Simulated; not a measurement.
# Al$_{2}$BH$_{4}$Cl$_{3}$O$_{5}$: geometry relaxation (part 1 of 2)

- system: Al$_{2}$BH$_{4}$Cl$_{3}$O$_{5}$
- method: RKS PBE0-D4/def2-TZVP

The geometry is a transition state displaced along its imaginary mode. The reaction was set up to form B1–O6 and Cl2–H5 and to break B1–Cl2 and H5–O6 (atoms counted from 1 in the order of the input); sticks are drawn by distance alone. Figures and captions count atoms from 1; the log counts them from 0 in places.

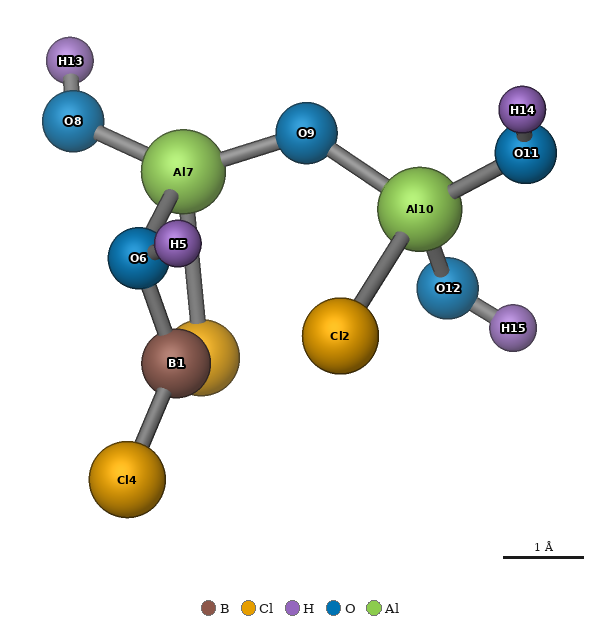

**Figure 1.** The input geometry (ball-and-stick view, seen at a tilt; atoms are numbered from 1 in the order of the input). Sticks mark near contacts. Bond lengths as drawn: Al–Cl 2.38 to 2.44 Å, Al–O 1.65 to 1.90 Å, B–Cl 1.74 to 1.80 Å, B–O 1.45 Å and H–O 0.94 to 0.96 Å.

Results in brief

| quantity | value |
| --- | --- |
| outcome | converged |
| total energy | −61729.2921 eV |
| mean-field energy | −61728.7282 eV |
| dispersion energy | −0.5639 eV |
| SCF solution under orbital rotations | stable |
| largest force (length of the vector) at the end | 0.004 eV/Å |
| dipole moment | 3.01 D |
| hardware | 4 CPU threads and a GPU, shared host |
| wall time | 49 s (CPU time 78 s) |
| peak memory | 1.1 GiB |

The input
```yaml
crystal:
  periodic: [false, false, false]
  atoms:
    - {symbol: B, position_ang: [-1.699357, 1.082550, 0.497415]}
    - {symbol: Cl, position_ang: [-1.065980, -0.936790, 1.485794]}
    - {symbol: Cl, position_ang: [-1.597805, 0.828706, -1.280393]}
    - {symbol: Cl, position_ang: [-3.218687, 1.466748, 1.252907]}
    - {symbol: H, position_ang: [-0.199596, 1.236445, 1.688357]}
    - {symbol: O, position_ang: [-0.455605, 1.716788, 0.901708]}
    - {symbol: Al, position_ang: [0.683044, 1.354234, -0.580347]}
    - {symbol: O, position_ang: [1.113434, 2.828356, -1.248975]}
    - {symbol: O, position_ang: [1.378376, -0.115369, -0.299790]}
    - {symbol: Al, position_ang: [0.631167, -1.660251, -0.023008]}
    - {symbol: O, position_ang: [1.520820, -2.899837, 0.747867]}
    - {symbol: O, position_ang: [-0.311764, -2.105253, -1.389635]}
    - {symbol: H, position_ang: [1.855296, 2.991201, -1.842113]}
    - {symbol: H, position_ang: [2.057951, -2.802301, 1.518415]}
    - {symbol: H, position_ang: [-0.691294, -2.985326, -1.428104]}
basis:
  gaussian: {orbitals: def2-TZVP}
hamiltonian: {xc: pbe0, dispersion: d4}
relax: {f_tol: 0.005, max_steps: 200}
```

Launched with:
```bash
dft run in.yaml --threads 4 --pin off --events-out ev --progress --plain --max-ram 66560MiB --backend cuda --devices 0, --max-vram 37GiB
```

What the program printed
```
Functional definition: PBE0
  name "PBE0"
  cite "Adamo & Barone, J. Chem. Phys. 110, 6158 (1999) doi:10.1063/1.478522"
  cite "Perdew, Burke & Ernzerhof, Phys. Rev. Lett. 77, 3865 (1996) doi:10.1103/PhysRevLett.77.3865"
  parent pbe
  parameter a = 0.25
  parameter kappa = 0.804
  parameter beta = 0.06672455060314922
  exchange = (1 - a)*pbe_x(kappa = kappa, mu = beta*pi^2/3) + a*exact_x
  correlation = pbe_c(beta = beta)
2462 factors; their error is unknown
mean field evaluation 1: about -61704.2702 eV, gradient 1.2e2 eV
mean field evaluation 2: about -61632.8854 eV, gradient 2.2e2 eV
mean field evaluation 4: about -61727.3838 eV, gradient 1.7e1 eV
mean field evaluation 8: about -61727.9090 eV, gradient 1.2e-1 eV
mean field evaluation 16: about -61728.0638 eV, gradient 5.7e-3 eV
mean field -61728.06380761 eV, -2268.4645041453 hartree, gradient 2.2e-5 eV, S^2 0.000000; 0 other end points of the search recorded, 0 dependent functions left out
the calculation of the forces begins
reference -61728.06385278 eV, -2268.4645058052 hartree; 63, 63 occupied and 332, 332 virtual orbitals, 2462 factors
relax step   1: F+E_penalty+E_count = -61728.63589414 eV  Δ(F+E_penalty+E_count) = +0.000e0 eV  max|allowed force component| = 8.135e-1 eV/Å  Δτ_max = 0.0000 Å  (32 SCF iters, accepted)
these checks for a lower state are left out or cut short: starts, cluster_reference, orbital_swaps, neighbouring_geometries, increment
2462 factors; their error is unknown
mean field -61728.26719764 eV, -2268.4719785910 hartree, gradient 8.5e-6 eV, S^2 0.000000; 0 other end points of the search recorded, 0 dependent functions left out
[... from here on the field's lines of each further geometry are left out, up to the last ...]
relax step   2: F+E_penalty+E_count = -61728.84019571 eV  Δ(F+E_penalty+E_count) = -2.043e-1 eV  max|allowed force component| = 9.309e-1 eV/Å  Δτ_max = 0.1712 Å  (31 SCF iters, accepted)
relax step   3: F+E_penalty+E_count = -61729.07608173 eV  Δ(F+E_penalty+E_count) = -2.359e-1 eV  max|allowed force component| = 1.256e0 eV/Å  Δτ_max = 0.1915 Å  (37 SCF iters, accepted)
relax step   4: F+E_penalty+E_count = -61729.17339409 eV  Δ(F+E_penalty+E_count) = -9.731e-2 eV  max|allowed force component| = 9.160e-1 eV/Å  Δτ_max = 0.0898 Å  (31 SCF iters, accepted)
relax step   5: F+E_penalty+E_count = -61729.24470480 eV  Δ(F+E_penalty+E_count) = -7.131e-2 eV  max|allowed force component| = 4.315e-1 eV/Å  Δτ_max = 0.0796 Å  (31 SCF iters, accepted)
relax step   6: F+E_penalty+E_count = -61729.25798635 eV  Δ(F+E_penalty+E_count) = -1.328e-2 eV  max|allowed force component| = 5.359e-1 eV/Å  Δτ_max = 0.2000 Å  (31 SCF iters, accepted)
relax step   7: F+E_penalty+E_count = -61729.28506139 eV  Δ(F+E_penalty+E_count) = -2.708e-2 eV  max|allowed force component| = 1.286e-1 eV/Å  Δτ_max = 0.0681 Å  (32 SCF iters, accepted)
relax step   8: F+E_penalty+E_count = -61729.28786475 eV  Δ(F+E_penalty+E_count) = -2.803e-3 eV  max|allowed force component| = 7.177e-2 eV/Å  Δτ_max = 0.0395 Å  (32 SCF iters, accepted)
relax step   9: F+E_penalty+E_count = -61729.29023871 eV  Δ(F+E_penalty+E_count) = -2.374e-3 eV  max|allowed force component| = 6.446e-2 eV/Å  Δτ_max = 0.0701 Å  (31 SCF iters, accepted)
relax step  10: F+E_penalty+E_count = -61729.29163512 eV  Δ(F+E_penalty+E_count) = -1.396e-3 eV  max|allowed force component| = 2.432e-2 eV/Å  Δτ_max = 0.0188 Å  (33 SCF iters, accepted)
relax step  11: F+E_penalty+E_count = -61729.29184700 eV  Δ(F+E_penalty+E_count) = -2.119e-4 eV  max|allowed force component| = 1.410e-2 eV/Å  Δτ_max = 0.0097 Å  (33 SCF iters, accepted)
relax step  12: F+E_penalty+E_count = -61729.29188843 eV  Δ(F+E_penalty+E_count) = -4.143e-5 eV  max|allowed force component| = 2.530e-2 eV/Å  Δτ_max = 0.0116 Å  (32 SCF iters, accepted)
relax step  13: F+E_penalty+E_count = -61729.29200951 eV  Δ(F+E_penalty+E_count) = -1.211e-4 eV  max|allowed force component| = 1.279e-2 eV/Å  Δτ_max = 0.0057 Å  (33 SCF iters, accepted)
relax step  14: F+E_penalty+E_count = -61729.29203756 eV  Δ(F+E_penalty+E_count) = -2.806e-5 eV  max|allowed force component| = 6.554e-3 eV/Å  Δτ_max = 0.0041 Å  (34 SCF iters, accepted)
relax step  15: F+E_penalty+E_count = -61729.29204609 eV  Δ(F+E_penalty+E_count) = -8.528e-6 eV  max|allowed force component| = 5.082e-3 eV/Å  Δτ_max = 0.0036 Å  (34 SCF iters, accepted)
the calculation of the forces begins
reference -61728.72816833 eV, -2268.4889189514 hartree; 63, 63 occupied and 332, 332 virtual orbitals, 2462 factors
relax step  16: F+E_penalty+E_count = -61729.29204905 eV  Δ(F+E_penalty+E_count) = -2.961e-6 eV  max|allowed force component| = 3.148e-3 eV/Å  Δτ_max = 0.0023 Å  (24 SCF iters, accepted)
2462 factors; their error is unknown
mean field evaluation 128: about -61728.7281 eV, gradient 2.7e-5 eV
```

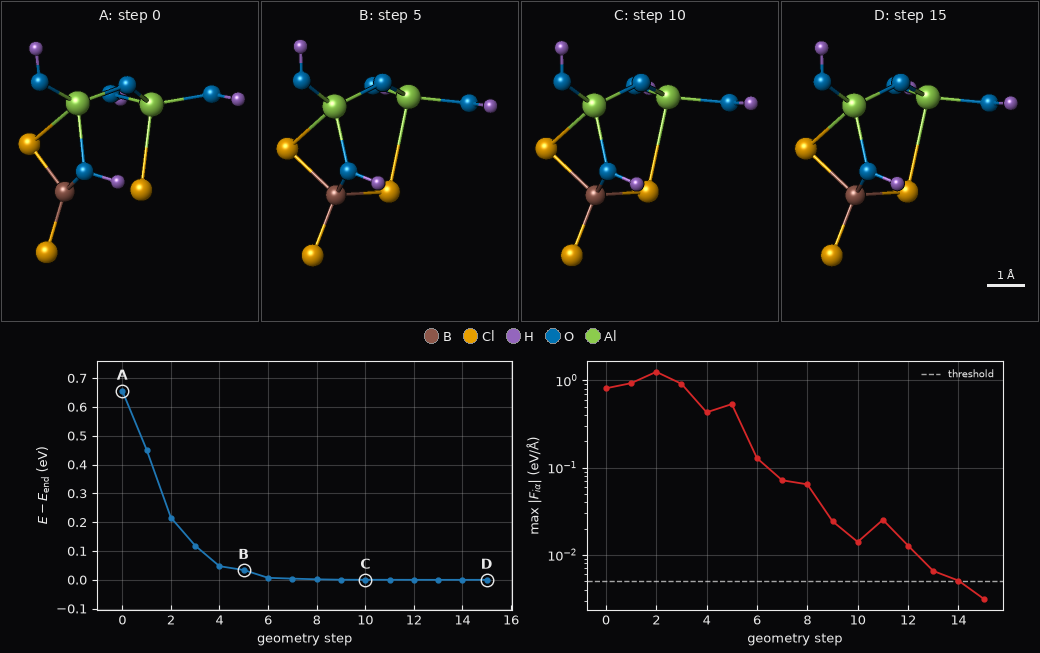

**Figure 2.** Frames of the relaxation (ball-and-stick view, seen at a tilt) above the curves, on which the letters mark them (the first geometry is step 0 here and step 1 in the log).

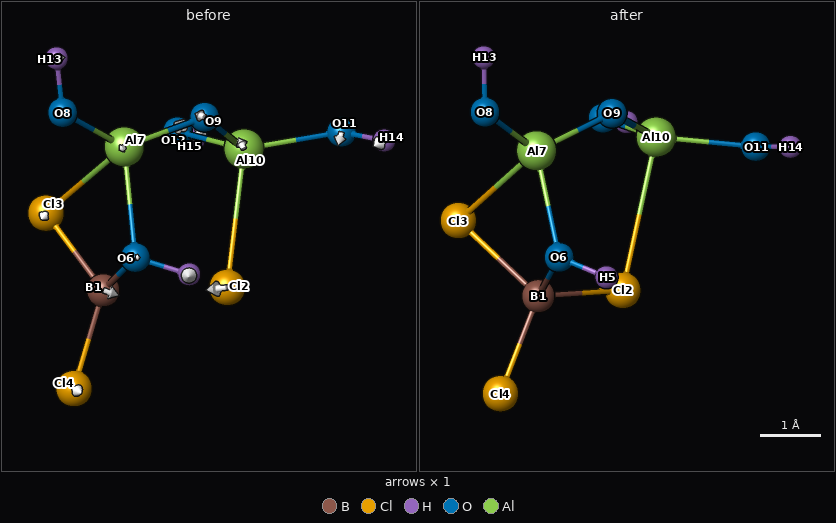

**Figure 3.** Before (left) and after (right) the relaxation, at one scale (ball-and-stick view, seen at a tilt). The white arrows give the displacements, at true length. The largest moves after the best rigid fit, 0.45 Å, are those of Cl2 and H15. By element the largest moves are Cl 0.45 Å, H 0.44 Å, O 0.36 Å, B 0.31 Å, Al 0.25 Å. Among the contacts that change: B1–Cl2 2.336 → 1.856 Å, Cl2–Al10 2.383 → 2.664 Å, B1–Cl3 1.799 → 1.940 Å, Cl3–Al7 2.443 → 2.320 Å. Among the angles that change: H5–O6–Al7 112.6° → 125.7°, B1–O6–H5 103.8° → 114.6°, Cl2–Al10–O11 107.8° → 97.1°. Over 15 geometry steps the energy falls by 0.656 eV. The largest force component goes from 0.81 to 0.0031 eV/Å. (Atoms are counted from 1 in the order of the input.)

```
mean field -61728.72812339 eV, -2268.4889172999 hartree, gradient 2.7e-5 eV, S^2 0.000000; 1 other end points of the search recorded, 0 dependent functions left out
the calculation of the forces begins
reference -61728.72816833 eV, -2268.4889189514 hartree; 63, 63 occupied and 332, 332 virtual orbitals, 2462 factors
Total energy: -61729.29209399 eV, -2268.5096428372 hartree
Atom 0 at    -1.658523     0.869615     0.730744 Å, force    -0.002889     0.000610     0.002524 eV/Å
Atom 1 at    -1.399264    -0.910145     1.189781 Å, force     0.000786     0.000005    -0.001095 eV/Å
Atom 2 at    -1.671467     1.019074    -1.203830 Å, force     0.000388    -0.000524     0.000241 eV/Å
Atom 3 at    -3.111091     1.566251     1.484771 Å, force     0.000021    -0.000138    -0.000836 eV/Å
Atom 4 at    -0.059285     1.574684     1.855130 Å, force    -0.001439    -0.000385    -0.001376 eV/Å
Atom 5 at    -0.414125     1.642908     0.962443 Å, force     0.003148     0.000473     0.001168 eV/Å
Atom 6 at     0.549137     1.358789    -0.622410 Å, force     0.000663     0.000840    -0.000230 eV/Å
Atom 7 at     1.164303     2.816800    -1.187847 Å, force    -0.000003    -0.000798    -0.000649 eV/Å
Atom 8 at     1.267891    -0.142023    -0.513782 Å, force    -0.000697     0.000215     0.000151 eV/Å
Atom 9 at     0.677707    -1.720769    -0.268261 Å, force    -0.000009    -0.000223    -0.001439 eV/Å
Atom 10 at     1.355648    -2.760367     0.891125 Å, force     0.000787    -0.001048     0.000693 eV/Å
Atom 11 at    -0.193162    -2.405414    -1.554094 Å, force     0.000199    -0.000010     0.001403 eV/Å
Atom 12 at     1.930609     2.892734    -1.752103 Å, force    -0.000149     0.000026     0.000461 eV/Å
Atom 13 at     1.996536    -2.472680     1.537018 Å, force    -0.000873     0.000817    -0.000645 eV/Å
Atom 14 at    -0.434914    -3.329557    -1.548588 Å, force     0.000067     0.000139    -0.000371 eV/Å
Dipole moment:     0.372556     0.400619     0.303679 e Å
```

Trajectory as extended XYZ (Å, eV, eV/Å), 16 frames, from step=1 to step=16
```
15
Properties=species:S:1:pos:R:3:forces:R:3 step=1 energy=-61728.63589
B    -1.6994    1.0825    0.4974    0.2938  -0.7929   0.6231
Cl   -1.0660   -0.9368    1.4858   -0.3311   0.4565  -0.2991
Cl   -1.5978    0.8287   -1.2804   -0.0294   0.1022  -0.2568
Cl   -3.2187    1.4667    1.2529    0.1127   0.0606  -0.0706
H    -0.1996    1.2364    1.6884    0.4407  -0.1540   0.8135
O    -0.4556    1.7168    0.9017   -0.4626   0.4044  -0.7128
Al    0.6830    1.3542   -0.5803   -0.1251  -0.0051  -0.0060
O     1.1134    2.8284   -1.2490    0.3908   0.0726  -0.3123
O     1.3784   -0.1154   -0.2998   -0.0028  -0.0775   0.0659
Al    0.6312   -1.6603   -0.0230    0.2306  -0.1155  -0.1820
O     1.5208   -2.8998    0.7479   -0.5112   0.0905  -0.4467
O    -0.3118   -2.1053   -1.3896   -0.0005  -0.2030   0.1046
H     1.8553    2.9912   -1.8421   -0.3818  -0.1087   0.3010
H     2.0580   -2.8023    1.5184    0.2842   0.1039   0.3978
H    -0.6913   -2.9853   -1.4281    0.0915   0.1659  -0.0195
15
Properties=species:S:1:pos:R:3:forces:R:3 step=2 energy=-61728.84020
B    -1.6518    1.0063    0.5756    0.2449  -0.9309   0.5592
Cl   -1.1139   -0.9580    1.4173   -0.3051   0.8503  -0.4374
Cl   -1.6272    0.8645   -1.2300    0.1063  -0.0280  -0.4061
Cl   -3.1555    1.4151    1.3461   -0.2736   0.1863   0.1496
H    -0.1202    1.3586    1.7377    0.0660   0.4252  -0.1334
O    -0.4437    1.7562    0.9071    0.1550  -0.4937   0.3945
Al    0.6711    1.3570   -0.5836   -0.2710   0.1330  -0.1007
O     1.0969    2.8144   -1.2910    0.1612  -0.0008  -0.0827
O     1.3671   -0.1102   -0.2889   -0.0503  -0.1833   0.0416
Al    0.6177   -1.6635   -0.0725    0.3519  -0.1457  -0.1844
O     1.4333   -2.8820    0.8076   -0.1902   0.1011  -0.1078
O    -0.2256   -2.1391   -1.4954    0.0760   0.0213   0.2872
H     1.8220    2.9572   -1.8986   -0.0944  -0.0315   0.0796
H     1.9244   -2.7565    1.6152   -0.0102   0.0617  -0.0361
H    -0.5945   -3.0202   -1.5464    0.0335   0.0351  -0.0230
15
Properties=species:S:1:pos:R:3:forces:R:3 step=3 energy=-61729.07608
B    -1.6089    0.8826    0.6598   -0.3014   0.0013  -0.0368
Cl   -1.1756   -0.8399    1.2797   -0.2167  -0.5315   0.3992
Cl   -1.6297    0.8450   -1.2171    0.1891   0.1894  -0.1105
Cl   -3.1406    1.3842    1.4212    0.0564   0.1728  -0.0665
H    -0.0469    1.4499    1.7881   -0.4457   0.6899  -1.1368
O    -0.4357    1.7444    0.9181    0.7425  -0.6057   1.2558
Al    0.6593    1.3513   -0.5899   -0.6352   0.3675  -0.1398
O     1.0840    2.8043   -1.3088    0.0259  -0.0496   0.0902
O     1.3695   -0.1080   -0.2900    0.0170  -0.4675   0.0781
Al    0.6214   -1.6633   -0.1074    0.6798  -0.1071  -0.4970
O     1.3781   -2.8713    0.8445   -0.1848   0.2745   0.1827
O    -0.1860   -2.1566   -1.5464    0.1507   0.1135   0.4885
H     1.8036    2.9398   -1.9169    0.1117   0.0188  -0.0923
H     1.8545   -2.7236    1.6658   -0.1815   0.0099  -0.3673
H    -0.5470   -3.0388   -1.6006   -0.0077  -0.0763  -0.0477
```

Hardware: one NVIDIA H100 GPU, with 4 threads of AMD EPYC 7R13. The machine and GPU were shared, and the program was a development build.
